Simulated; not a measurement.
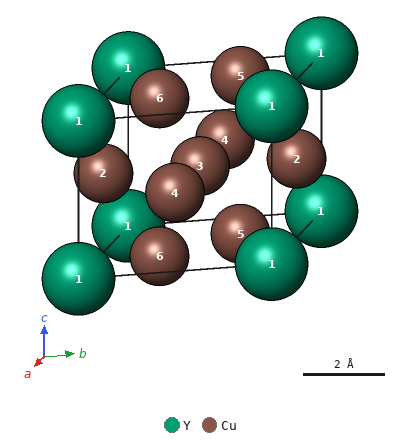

*The structure (spheres-only view of the cell of the calculation, seen slightly off an axis; atoms are numbered from 1 in the order of the input).*

## Single-point calculation of YCu5

System: YCu5 (6 atoms in the cell).
Method: DFT PBE, scalar-relativistic, plane waves, PAW, no spin polarisation.

The structure derives from an entry of the Crystallography Open Database. Figures and captions count atoms from 1; the log counts them from 0 in places.

## The input
```yaml
crystal:
  lattice:
    - [5.0050012358, 0.0, 0.0]
    - [-2.5025006179, 4.3344582162, 0.0]
    - [0.0, 0.0, 4.097]
  atoms:
    - { symbol: "Y", position: [0.0, 0.0, 0.0] }
    - { symbol: Cu, position: [0.5, 0.0, 0.5] }
    - { symbol: Cu, position: [0.5, 0.5, 0.5] }
    - { symbol: Cu, position: [0.0, 0.5, 0.5] }
    - { symbol: Cu, position: [0.3333333333, 0.6666666667, 0.0] }
    - { symbol: Cu, position: [0.6666666667, 0.3333333333, 0.0] }
basis:
  ecutwfc: 420
kpoints:
  mp_grid: { grid: [6, 6, 4] }
hamiltonian:
  xc: pbe
scf:
  occupations: { method: gaussian, width: 0.1 }
output:
  forces: true
  stress: true
  eigenvalues: true
```

Launch command:
```bash
dft run input.yaml --threads 1 --pin off --max-ram 2560MiB --backend cpu --events-out ev --progress --plain --runs-dir out
```

## Output
```
Engine: dft, x86_64-unknown-linux-gnu
Pseudopotentials: kind: paw
Pseudopotential: Y, paw, valence charge 11, recommended cutoff 420 eV (normal), Y.paw
Pseudopotential: Cu, paw, valence charge 19, recommended cutoff 420 eV (normal), Cu.paw
Functional definition: PBE
  parameter kappa = 0.804
  parameter beta = 0.06672455060314922
  exchange = pbe_x(kappa = kappa, mu = beta*pi^2/3)
  correlation = pbe_c(beta = beta)
Crystal: 6 atoms, lattice volume = 88.880 Å³
Basis set: ecut = 420 eV, 1699 PW (Γ), exchange–correlation on 72×72×60 points (8 copies of the dense FFT grid, shifted against one another)
Bands: 64, of which v1, the nominal top of the filled ones, is band 53 counted from 1 (52 counted from 0)
Symmetry: 24 space group operations
Space group: P6/mmm (ITA 191), of the structure as read, at distance tolerance 4.5e-5 Å
k-points: 21 of 144
Non-local potential: Y, projectors of the file, l = 0: 3, l = 1: 2, l = 2: 2, l = 3: 1
Non-local potential: Cu, projectors of the file, l = 0: 3, l = 1: 2, l = 2: 3, l = 3: 1
PAW form: soft (Blöchl's): semilocal exchange-correlation on the pseudo side does not see the compensation charge
PAW one-centre angular grid: Y, 590 points (default); XC on 64 Gauss nodes
PAW one-centre angular grid: Cu, 590 points (default); XC on 64 Gauss nodes
Initial density: superposition of atomic densities (neutral atoms: chi_scale 0, normalization atom), corrected by the library's trained network
Initial wavefunctions: pseudopotential atomic-orbital guess
Functional: x = pbe(κ = 0.804, μ = 0.2195149727645171), c = pbe(β = 0.06672455060314922)
SCF iter   1: F=—  HF=-36975.779304 eV  |F-HF|=—  |Δ(HF+E_count)|=         —  Δρ=5.64e-3  dr2=2.34e-2  ethr=1.77e-3  ⟨swp⟩=5.7  Hψ=4136  notcnv=0  defer=15
preconditioner: auto → Kerker (q_TF=auto, 2.810 Å⁻¹)  [metal: Δε(μ)=0.051 eV  Ē_g=9.325 eV  σ=0.100 eV  W_gap=0.28  n_scr=26 (ndim 8)  ℏωp=31.5 eV  f_vac=0.000  D(μ)=3.23/eV (n_scr^D=26)]
SCF iter   2: F=—  HF=-36975.777792 eV  |F-HF|=—  |Δ(HF+E_count)|=   1.51e-3  Δρ=1.46e-3  dr2=2.93e-3  ethr=2.21e-5  ⟨swp⟩=2.0  Hψ=2217  notcnv=0  defer=15
SCF iter   3: F=—  HF=-36975.777137 eV  |F-HF|=—  |Δ(HF+E_count)|=   6.55e-4  Δρ=1.09e-3  dr2=1.58e-3  ethr=2.77e-6  ⟨swp⟩=2.2  Hψ=1877  notcnv=0  defer=15
SCF iter   4: F=—  HF=-36975.776861 eV  |F-HF|=—  |Δ(HF+E_count)|=   2.76e-4  Δρ=3.52e-4  dr2=1.34e-4  ethr=1.49e-6  ⟨swp⟩=2.0  Hψ=1578  notcnv=0  defer=15
SCF iter   5: F=—  HF=-36975.776848 eV  |F-HF|=—  |Δ(HF+E_count)|=   1.29e-5  Δρ=9.58e-5  dr2=1.75e-5  ethr=1.27e-7  ⟨swp⟩=2.0  Hψ=1577  notcnv=0  defer=15
SCF iter   6: F=—  HF=-36975.776869 eV  |F-HF|=—  |Δ(HF+E_count)|=   2.04e-5  Δρ=5.44e-5  dr2=2.35e-6  ethr=1.65e-8  ⟨swp⟩=2.0  Hψ=1840  notcnv=0  defer=15
SCF iter   7: F=—  HF=-36975.776869 eV  |F-HF|=—  |Δ(HF+E_count)|=   1.34e-7  Δρ=4.98e-5  dr2=1.58e-6  ethr=2.22e-9  ⟨swp⟩=2.1  Hψ=2072  notcnv=0  defer=15
SCF iter   8: F=-36975.776869 eV  HF=-36975.776869 eV  |F-HF|=6.91e-9  |Δ(HF+E_count)|=   3.74e-7  Δρ=7.61e-6  dr2=4.71e-8  ethr=9.43e-11  ⟨swp⟩=6.8  Hψ=5791  notcnv=0
SCF 1 converged in 8 iterations: F = -36975.776869 eV  dr2 = 4.71e-8
  greatest PAW one-centre occupation: 1.000 electrons in one spin orbital (limit 2), on the Cu atom at site 2 (counted from 0), in its partial waves of l = 0
SCF converged after 8 iterations
Free energy (F): -36975.776869 eV
Harris-Foulkes:  -36975.776869 eV  (|F-HF|=6.91e-9)
Internal energy: -36975.758670 eV  (E = F + TS)
E sigma→0 (E₀):  -36975.767769 eV
Entropy (-TS):   -0.018199 eV (-3.033 meV/atom)
Fermi energy:    14.799689 eV
--- Per-component energies (eV) ---
  E_band       = -2070.648021
  E_kinetic    = 1805.182333
  E_local      = -24689.638309  (includes V_loc(G=0)·N_el)
  E_nonlocal   = 1986.705580
  E_hartree    = 10950.470586
  E_xc         = -622.855042
  E_vxc        = -779.171664  (∫ρ·V_xc dr)
  E_paw        = -11129.960144  (= ΣΔE_a)
  E_vpaw       = -2294.675323  (= ΣTr[D̂ρ^β])
  E_aug_tail   = 0.001490  (compensation charges beyond the density's cutoff)
  E_ewald      = -15275.665164
  E_smearing   = -0.018199  (= −TS)
  E_closure    = 0.000000  (closes the sum)
  Σ components = -36975.776869   (vs F -36975.776869, Δ=0.00e0)
--- Forces (eV/Å), atoms counted from 1 ---
  atom   1  Y      0.00000000     0.00000000     0.00000000
  atom   2  Cu     0.00000000    -0.00000000     0.00000000
  atom   3  Cu     0.00000000     0.00000000     0.00000000
  atom   4  Cu     0.00000000     0.00000000     0.00000000
  atom   5  Cu     0.00000000    -0.00000000     0.00000000
  atom   6  Cu    -0.00000000     0.00000000     0.00000000
  max |Σ_I F_I| component: 6.94e-18 eV/Å
--- Stress (GPa, compression-positive) ---
        2.528913      -0.000000       0.000000
       -0.000000       2.528913       0.000000
        0.000000       0.000000      -0.261441
  P = ⅓ Tr σ = 1.5988 GPa (15.988 kbar)
--- Band table (eV; the first three rows and the last of 21) ---
  k-point 0: bands = ["-98.1354", "-98.1341", "-97.9490", "-97.9401", "-97.9401", "-55.5144", "-55.5024", "-55.5024", "-55.4978", "-55.4954", "-55.4954", "-55.3560", "-55.3353", "-55.3353", "-55.3098", "-55.3098", "-55.3041", "-55.2932", "-55.2628", "-55.2628", "-27.9648", "-7.9832", "-7.9647", "-7.9647", "6.2804", "9.8158", "10.5694", "10.5694", "10.6973", "10.6973", "10.6980", "10.8017", "10.9321", "10.9321", "11.0715", "11.4197", "11.4197", "11.6268", "11.6268", "11.9911", "12.1346", "12.1346", "12.3708", "12.3708", "12.3904", "12.4576", "12.4576", "13.0670", "13.0670", "13.1968", "14.3729", "14.7945", "14.7945", "15.0223", "15.6478", "16.2156", "16.2156", "17.9619", "17.9619", "20.5258", "21.2671", "21.2671", "23.5378", "23.5378"]
  k-point 1: bands = ["-98.1353", "-98.1341", "-97.9491", "-97.9401", "-97.9401", "-55.5072", "-55.5048", "-55.5048", "-55.5043", "-55.4947", "-55.4947", "-55.3494", "-55.3357", "-55.3357", "-55.3115", "-55.3074", "-55.3074", "-55.2932", "-55.2632", "-55.2632", "-27.9628", "-8.0272", "-7.9609", "-7.9609", "6.8931", "9.7776", "10.1576", "10.4298", "10.4298", "10.8036", "10.8516", "10.8516", "11.0597", "11.0597", "11.4986", "11.4986", "11.5865", "11.5865", "11.8073", "12.0338", "12.3426", "12.3426", "12.3780", "12.4620", "12.4620", "12.5774", "12.5774", "12.6993", "12.6993", "12.7058", "13.1969", "14.4609", "14.5377", "14.5377", "15.3956", "15.3956", "17.1050", "19.4345", "19.4345", "20.3131", "20.3131", "20.5833", "22.1923", "22.8246"]
  k-point 2: bands = ["-98.1351", "-98.1341", "-97.9493", "-97.9401", "-97.9401", "-55.5103", "-55.5072", "-55.5072", "-55.4994", "-55.4939", "-55.4939", "-55.3434", "-55.3360", "-55.3360", "-55.3195", "-55.3050", "-55.3050", "-55.2932", "-55.2637", "-55.2637", "-27.9609", "-8.0707", "-7.9571", "-7.9571", "8.3142", "8.7632", "9.8960", "10.3268", "10.3268", "10.8746", "11.0236", "11.0236", "11.2885", "11.2885", "11.5149", "11.5149", "11.5680", "11.5680", "11.6028", "11.6117", "12.0441", "12.0441", "12.3656", "12.4950", "12.4950", "12.6560", "12.6560", "12.6560", "13.0884", "13.0884", "13.1969", "14.0373", "14.0373", "14.6395", "14.9043", "14.9043", "18.7694", "18.9502", "19.5031", "19.5031", "20.8745", "21.1367", "21.1367", "22.6456"]
  k-point 20: bands = ["-98.1346", "-98.1346", "-97.9447", "-97.9447", "-97.9401", "-55.5079", "-55.5037", "-55.5037", "-55.5007", "-55.5007", "-55.4931", "-55.3267", "-55.3216", "-55.3216", "-55.3121", "-55.3121", "-55.3050", "-55.2977", "-55.2977", "-55.2730", "-27.9602", "-8.0658", "-7.9685", "-7.9685", "9.6467", "9.6467", "9.9673", "9.9673", "10.4538", "10.5917", "11.0426", "11.0426", "11.0517", "11.1485", "11.1485", "11.5664", "11.5664", "11.6354", "11.6661", "11.6661", "11.9645", "12.1162", "12.2159", "12.2703", "12.2703", "12.3591", "12.3754", "12.3754", "12.7043", "12.8211", "12.8211", "13.5576", "13.5576", "14.3173", "14.6825", "17.6152", "17.6152", "17.7741", "17.7741", "19.0055", "22.4251", "22.7414", "22.7414", "23.0866"]
```

## Key numbers

| quantity | value |
| --- | --- |
| outcome | converged |
| space group (tolerance 0.01 Å) | P6/mmm (191) |
| electrons treated | 106 |
| free energy | −36975.7769 eV |
| Fermi energy | 14.800 eV |
| gap on the k-point mesh | none (metallic) |
| pressure | 1.60 GPa |
| largest force (length of the vector) | under 0.001 eV/Å |
| hardware | 1 thread of Intel Xeon (Granite Rapids), 64 GiB of memory available, shared host |
| wall time | 5.3 s |
| peak memory | 0.44 GiB |
